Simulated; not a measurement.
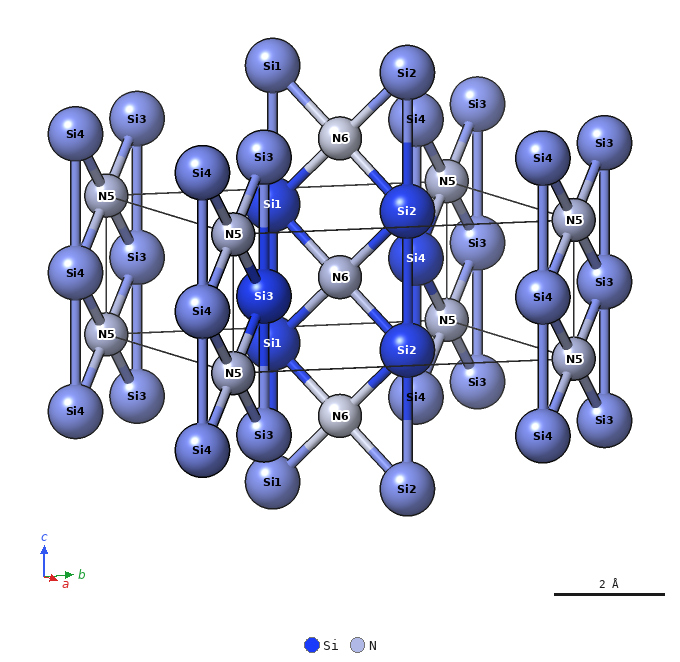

Figure 1. The input geometry (ball-and-stick view of the cell of the calculation, seen slightly off an axis; neighbours outside the cell are drawn fainter; atoms are numbered from 1 in the order of the input).

**Run report: Si2N, geometry relaxation (part 1 of 2)**

System: Si2N (P4₂/mnm, 6 atoms in the cell).
Method: DFT r2SCAN, scalar-relativistic, plane waves, PAW, no spin polarisation.

The structure was made by swapping elements on the sites of another compound; it need not be a known phase. It belongs to a series of runs on one base structure; here: Zr -> Si on all its sites, cell and atoms relaxed. Figures and captions count atoms from 1; the log counts them from 0 in places.

**Input**
```yaml
crystal:
  lattice:
    - [6.6238640594, 0.0, 0.0]
    - [0.0, 6.6238640594, 0.0]
    - [0.0, 0.0, 2.5459004371]
  atoms:
    - { symbol: Si, position: [0.3558214199, 0.3558214199, 0.0] }
    - { symbol: Si, position: [0.6441785801, 0.6441785801, 0.0] }
    - { symbol: Si, position: [0.8558214199, 0.1441785801, 0.5] }
    - { symbol: Si, position: [0.1441785801, 0.8558214199, 0.5] }
    - { symbol: "N", position: [0.0, 0.0, 0.0] }
    - { symbol: "N", position: [0.5, 0.5, 0.5] }
basis:
  ecutwfc: 500
kpoints:
  mp_grid: { grid: [6, 6, 14] }
hamiltonian:
  xc: r2scan
scf:
  occupations: { method: gaussian, width: 0.1 }
output:
  forces: true
  stress: true
  eigenvalues: true
relax:
  adjacent_minimum: "off"
  f_tol: 0.01
  max_steps: 60
  cell: { stress_tol: 0.1 }
```

Run on 2 threads of Arm Neoverse V2, 24 GiB of memory available, shared host.

Launch command:
```bash
dft run input.yaml --threads 2 --pin off --max-ram 5120MiB --backend cpu --events-out ev --progress --plain --runs-dir out
```

**Output**
```
Engine: dft, aarch64-unknown-linux-gnu
Pseudopotentials: kind: paw
Pseudopotential: Si, paw, valence charge 4, recommended cutoff 500 eV (meta_gga), Si.paw
Pseudopotential: N, paw, valence charge 5, recommended cutoff 500 eV (meta_gga), N.paw
Functional definition: r2SCAN
  parameter k0 = 0.174
  parameter k1 = 0.065
  parameter a1 = 4.9479
  exchange = r2scan_x(k0 = k0, k1 = k1, a1 = a1)
  correlation = r2scan_c
Crystal: 6 atoms, lattice volume = 111.703 Å³
Basis set: ecut = 500 eV, 2841 PW (Γ), exchange–correlation on 200×200×80 points (64 copies of the dense FFT grid, shifted against one another)
Bands: 19, of which v1, the nominal top of the filled ones, is band 13 counted from 1 (12 counted from 0)
Symmetry: 16 space group operations
Space group: P42/mnm (ITA 136), of the structure as read, at distance tolerance 4.8e-5 Å
k-points: 80 of 504
Non-local potential: Si, projectors of the file, l = 0: 2, l = 1: 2, l = 2: 2
Non-local potential: N, projectors of the file, l = 0: 2, l = 1: 2, l = 2: 1
PAW form: soft (Blöchl's): semilocal exchange-correlation on the pseudo side does not see the compensation charge
PAW frozen core: Si, regenerated for the run's functional (the file was generated under x = pbe(κ = 0.804, μ = 0.2195149727645171), c = pbe(β = 0.06672455060314922))
PAW frozen core: N, regenerated for the run's functional (the file was generated under x = pbe(κ = 0.804, μ = 0.2195149727645171), c = pbe(β = 0.06672455060314922))
PAW one-centre angular grid: Si, 302 points (default); XC on 160 Gauss nodes
PAW one-centre angular grid: N, 302 points (default); XC on 160 Gauss nodes
Initial density: superposition of atomic densities (neutral atoms: chi_scale 0, normalization atom), corrected by the library's trained network
Initial wavefunctions: pseudopotential atomic-orbital guess
Functional: x = r2scan, c = r2scan; τ floored in thin density (d = 2e-4 eV/Å³)
SCF iter   1: F=—  HF=-3321.891083 eV  |F-HF|=—  |Δ(HF+E_count)|=         —  Δρ=7.55e-3  dr2=5.50e-2  dr2_τ=3.07e-1  ethr=1.77e-3  ⟨swp⟩=7.0  Hψ=9569  notcnv=0  defer=2
preconditioner: auto → Kerker (q_TF=auto, 2.140 Å⁻¹)  [metal: Δε(μ)=0.048 eV  Ē_g=8.390 eV  σ=0.100 eV  W_gap=0.26  n_scr=20 (ndim 8)  ℏωp=16.5 eV  f_vac=0.000  D(μ)=1.40/eV (n_scr^D=8)]
SCF iter   2: F=—  HF=-3321.997250 eV  |F-HF|=—  |Δ(HF+E_count)|=   1.06e-1  Δρ=4.57e-3  dr2=1.61e-2  dr2_τ=6.51e-4  ethr=2.11e-4  ⟨swp⟩=2.1  Hψ=3587  notcnv=0  defer=102
SCF iter   3: F=—  HF=-3321.999626 eV  |F-HF|=—  |Δ(HF+E_count)|=   2.38e-3  Δρ=6.80e-4  dr2=5.31e-4  dr2_τ=7.47e-5  ethr=6.18e-5  ⟨swp⟩=2.6  Hψ=2445  notcnv=0  defer=102
SCF iter   4: F=—  HF=-3321.999793 eV  |F-HF|=—  |Δ(HF+E_count)|=   1.67e-4  Δρ=2.08e-4  dr2=7.63e-5  dr2_τ=9.71e-7  ethr=2.04e-6  ⟨swp⟩=2.7  Hψ=2477  notcnv=0  defer=102
SCF iter   5: F=—  HF=-3321.999817 eV  |F-HF|=—  |Δ(HF+E_count)|=   2.37e-5  Δρ=5.36e-5  dr2=8.15e-6  dr2_τ=1.43e-7  ethr=2.94e-7  ⟨swp⟩=2.0  Hψ=2410  notcnv=0  defer=102
SCF iter   6: F=—  HF=-3321.999816 eV  |F-HF|=—  |Δ(HF+E_count)|=   9.90e-7  Δρ=2.67e-5  dr2=1.18e-6  dr2_τ=5.30e-8  ethr=3.14e-8  ⟨swp⟩=2.1  Hψ=2197  notcnv=0  defer=102
SCF iter   7: F=—  HF=-3321.999816 eV  |F-HF|=—  |Δ(HF+E_count)|=   9.51e-8  Δρ=8.67e-6  dr2=1.76e-7  dr2_τ=6.15e-9  ethr=4.54e-9  ⟨swp⟩=2.1  Hψ=2365  notcnv=0  defer=102
SCF iter   8: F=-3321.999816 eV  HF=-3321.999816 eV  |F-HF|=2.06e-9  |Δ(HF+E_count)|=   1.46e-8  Δρ=2.03e-6  dr2=7.29e-9  dr2_τ=2.01e-10  ethr=3.85e-10  ⟨swp⟩=10.4  Hψ=7161  notcnv=0
SCF 1 converged in 8 iterations: F = -3321.999816 eV  dr2 = 7.29e-9
  greatest PAW one-centre occupation: 0.812 electrons in one spin orbital (limit 2), on the N atom at site 5 (counted from 0), in its partial waves of l = 0
relax step   1: F+E_penalty+E_count = -3321.99981584 eV  Δ(F+E_penalty+E_count) = +0.000e0 eV  max|allowed force component| = 2.292e-2 eV/Å  Δτ_max = 0.0000 Å  P = -0.397 GPa  Ω = 111.703 Å³  (8 SCF iters, dr2 threshold 1.00e-7 eV, accepted)
Crystal: 6 atoms, lattice volume = 114.459 Å³
Basis set: ecut = 500 eV, 2905 PW (Γ), exchange–correlation on 200×200×80 points (64 copies of the dense FFT grid, shifted against one another)
Initial density: handed on by an earlier stage of this run
Initial wavefunctions: those handed on with the density
iter 1 solved again at ethr=1.53e-5 eV; its pass at ethr=3.10e-3 eV (dr2=3.99e-3 eV) is discarded
SCF iter   1: F=—  HF=-3321.997040 eV  |F-HF|=—  |Δ(HF+E_count)|=         —  Δρ=1.66e-3  dr2=3.64e-3  dr2_τ=3.29e-3  ethr=1.53e-5  ⟨swp⟩=1.8  Hψ=10182  notcnv=0
preconditioner: auto → Kerker (q_TF=auto, 2.131 Å⁻¹)  [metal: Δε(μ)=0.025 eV  Ē_g=8.304 eV  σ=0.100 eV  W_gap=0.14  n_scr=20 (ndim 8)  ℏωp=16.3 eV  f_vac=0.000  D(μ)=0.99/eV (n_scr^D=4)]
SCF iter   2: F=—  HF=-3322.006454 eV  |F-HF|=—  |Δ(HF+E_count)|=   9.41e-3  Δρ=1.02e-3  dr2=1.11e-3  dr2_τ=2.99e-5  ethr=1.40e-5  ⟨swp⟩=2.0  Hψ=2696  notcnv=0
SCF iter   3: F=—  HF=-3322.006398 eV  |F-HF|=—  |Δ(HF+E_count)|=   5.63e-5  Δρ=2.03e-4  dr2=5.44e-5  dr2_τ=5.76e-6  ethr=4.27e-6  ⟨swp⟩=2.5  Hψ=2471  notcnv=0
SCF iter   4: F=—  HF=-3322.006421 eV  |F-HF|=—  |Δ(HF+E_count)|=   2.25e-5  Δρ=6.22e-5  dr2=4.59e-6  dr2_τ=9.50e-8  ethr=2.09e-7  ⟨swp⟩=3.0  Hψ=2586  notcnv=0
SCF iter   5: F=-3322.006424 eV  HF=-3322.006424 eV  |F-HF|=8.13e-8  |Δ(HF+E_count)|=   2.96e-6  Δρ=1.16e-5  dr2=1.44e-7  dr2_τ=4.90e-9  ethr=2.31e-9  ⟨swp⟩=7.3  Hψ=8246  notcnv=0
SCF 2 converged in 5 iterations: F = -3322.006424 eV  dr2 = 1.44e-7
relax step   2: F+E_penalty+E_count = -3322.00642360 eV  Δ(F+E_penalty+E_count) = -6.608e-3 eV  max|allowed force component| = 5.446e-4 eV/Å  Δτ_max = 0.0167 Å  P = -0.297 GPa  Ω = 114.459 Å³  energy of the carried Pulay correction = -2.958e-4 eV  (5 SCF iters, dr2 threshold 6.00e-7 eV, accepted)
Crystal: 6 atoms, lattice volume = 113.422 Å³
Basis set: ecut = 500 eV, 2889 PW (Γ), exchange–correlation on 200×200×80 points (64 copies of the dense FFT grid, shifted against one another)
iter 1 solved again at ethr=3.98e-6 eV; its pass at ethr=3.10e-3 eV (dr2=1.04e-3 eV) is discarded
SCF iter   1: F=—  HF=-3322.006492 eV  |F-HF|=—  |Δ(HF+E_count)|=         —  Δρ=7.62e-4  dr2=1.07e-3  dr2_τ=5.26e-4  ethr=3.98e-6  ⟨swp⟩=2.4  Hψ=9429  notcnv=0
preconditioner: auto → Kerker (q_TF=auto, 2.134 Å⁻¹)  [metal: Δε(μ)=0.021 eV  Ē_g=8.341 eV  σ=0.100 eV  W_gap=0.11  n_scr=20 (ndim 8)  ℏωp=16.4 eV  f_vac=0.000  D(μ)=1.01/eV (n_scr^D=4)]
SCF iter   2: F=—  HF=-3322.007236 eV  |F-HF|=—  |Δ(HF+E_count)|=   7.44e-4  Δρ=3.85e-4  dr2=2.43e-4  dr2_τ=1.25e-5  ethr=3.98e-6  ⟨swp⟩=2.4  Hψ=2323  notcnv=0
SCF iter   3: F=—  HF=-3322.007196 eV  |F-HF|=—  |Δ(HF+E_count)|=   3.95e-5  Δρ=1.42e-4  dr2=3.45e-5  dr2_τ=1.06e-6  ethr=9.35e-7  ⟨swp⟩=2.2  Hψ=2199  notcnv=0
SCF iter   4: F=—  HF=-3322.007192 eV  |F-HF|=—  |Δ(HF+E_count)|=   4.47e-6  Δρ=2.65e-5  dr2=2.31e-6  dr2_τ=1.17e-8  ethr=1.33e-7  ⟨swp⟩=2.7  Hψ=2263  notcnv=0
SCF iter   5: F=-3322.007192 eV  HF=-3322.007192 eV  |F-HF|=1.39e-9  |Δ(HF+E_count)|=   4.11e-8  Δρ=1.10e-5  dr2=2.69e-7  dr2_τ=7.69e-9  ethr=2.31e-9  ⟨swp⟩=7.1  Hψ=7968  notcnv=0
SCF 3 converged in 5 iterations: F = -3322.007192 eV  dr2 = 2.69e-7
relax step   3: F+E_penalty+E_count = -3322.00719204 eV  Δ(F+E_penalty+E_count) = -7.684e-4 eV  max|allowed force component| = 3.091e-2 eV/Å  Δτ_max = 0.0062 Å  P = -0.104 GPa  Ω = 113.422 Å³  energy of the carried Pulay correction = -1.854e-4 eV  (5 SCF iters, dr2 threshold 6.00e-7 eV, accepted)
Crystal: 6 atoms, lattice volume = 113.408 Å³
iter 1 solved again at ethr=6.56e-8 eV; its pass at ethr=3.10e-3 eV (dr2=1.71e-5 eV) is discarded
SCF iter   1: F=—  HF=-3322.007330 eV  |F-HF|=—  |Δ(HF+E_count)|=         —  Δρ=1.24e-4  dr2=1.65e-5  dr2_τ=2.30e-6  ethr=6.56e-8  ⟨swp⟩=2.1  Hψ=8943  notcnv=0
preconditioner: auto → Kerker (q_TF=auto, 2.134 Å⁻¹)  [metal: Δε(μ)=0.020 eV  Ē_g=8.337 eV  σ=0.100 eV  W_gap=0.11  n_scr=20 (ndim 8)  ℏωp=16.4 eV  f_vac=0.000  D(μ)=1.02/eV (n_scr^D=4)]
SCF iter   2: F=—  HF=-3322.007334 eV  |F-HF|=—  |Δ(HF+E_count)|=   3.47e-6  Δρ=7.29e-5  dr2=7.12e-6  dr2_τ=7.46e-8  ethr=6.35e-8  ⟨swp⟩=1.4  Hψ=1757  notcnv=0
SCF iter   3: F=—  HF=-3322.007333 eV  |F-HF|=—  |Δ(HF+E_count)|=   7.60e-7  Δρ=1.41e-5  dr2=3.70e-7  dr2_τ=5.10e-8  ethr=2.74e-8  ⟨swp⟩=2.8  Hψ=2495  notcnv=0
SCF iter   4: F=—  HF=-3322.007333 eV  |F-HF|=—  |Δ(HF+E_count)|=   3.87e-8  Δρ=5.97e-6  dr2=9.97e-8  dr2_τ=1.44e-9  ethr=2.32e-10  ⟨swp⟩=6.1  Hψ=6780  notcnv=0
SCF iter   5: F=-3322.007333 eV  HF=-3322.007333 eV  |F-HF|=2.91e-11  |Δ(HF+E_count)|=   6.37e-9  Δρ=2.58e-6  dr2=1.11e-8  dr2_τ=5.65e-10  ethr=2.32e-10  ⟨swp⟩=4.7  Hψ=5454  notcnv=0
SCF 4 converged in 5 iterations: F = -3322.007333 eV  dr2 = 1.11e-8
relax step   4: F+E_penalty+E_count = -3322.00733274 eV  Δ(F+E_penalty+E_count) = -1.407e-4 eV  max|allowed force component| = 7.068e-3 eV/Å  Δτ_max = 0.0011 Å  P = -0.040 GPa  Ω = 113.408 Å³  energy of the carried Pulay correction = -1.839e-4 eV  (5 SCF iters, dr2 threshold 6.02e-8 eV, accepted)
Initial wavefunctions: pseudopotential atomic-orbital guess (no wavefunctions were taken with the density)
iter 1 solved again at ethr=4.18e-7 eV; its pass at ethr=3.10e-3 eV (dr2=1.09e-4 eV) is discarded
SCF iter   1: F=—  HF=-3322.007520 eV  |F-HF|=—  |Δ(HF+E_count)|=         —  Δρ=2.68e-5  dr2=6.34e-8  dr2_τ=1.40e-7  ethr=4.18e-7  ⟨swp⟩=3.1  Hψ=13447  notcnv=0
eigensolver tolerance schedule: the retry pair's looser diagonalisation over-reported the residual by 1714.87 of it (diagonalisation noise at 0.30 of the residual, at the tolerance the schedule requests for it); recorded, not acted on — ethr = c·dr2/N_el stays at c = 1.0e-1
SCF iter   2: F=—  HF=-3322.007524 eV  |F-HF|=—  |Δ(HF+E_count)|=   3.69e-6  Δρ=1.39e-5  dr2=1.98e-8  dr2_τ=3.32e-8  ethr=2.44e-10  ⟨swp⟩=2.7  Hψ=2831  notcnv=0
SCF iter   3: F=—  HF=-3322.007525 eV  |F-HF|=—  |Δ(HF+E_count)|=   7.75e-7  Δρ=1.04e-6  dr2=2.53e-9  dr2_τ=1.86e-10  ethr=7.60e-11  ⟨swp⟩=2.0  Hψ=2571  notcnv=0
SCF iter   4: F=—  HF=-3322.007525 eV  |F-HF|=—  |Δ(HF+E_count)|=  4.50e-11  Δρ=4.93e-7  dr2=9.66e-10  dr2_τ=1.03e-11  ethr=9.72e-12  ⟨swp⟩=2.0  Hψ=2456  notcnv=0
SCF iter   5: F=-3322.007525 eV  HF=-3322.007525 eV  |F-HF|=4.87e-11  |Δ(HF+E_count)|=  1.95e-10  Δρ=2.18e-7  dr2=6.10e-11  dr2_τ=5.57e-12  ethr=1.00e-12  ⟨swp⟩=3.7  Hψ=6553  notcnv=0
SCF 5 converged in 5 iterations: F = -3322.007525 eV  dr2 = 6.10e-11
  greatest PAW one-centre occupation: 0.812 electrons in one spin orbital (limit 2), on the N atom at site 4 (counted from 0), in its partial waves of l = 0
relax step   5: F+E_penalty+E_count = -3322.00752465 eV  Δ(F+E_penalty+E_count) = -1.919e-4 eV  max|allowed force component| = 7.063e-3 eV/Å  Δτ_max = 0.0000 Å  P = -0.040 GPa  Ω = 113.408 Å³  stress off target by 4.96e-2 GPa  SCF on the basis re-selected at this cell (its energy is not comparable with the rows above)  (5 SCF iters)
```

Cost: the r2SCAN cell relaxation behind this (6 atoms in its input) took 56 s of wall time on 2 threads of Arm Neoverse V2. The machine was shared with other jobs. The program was a development build.
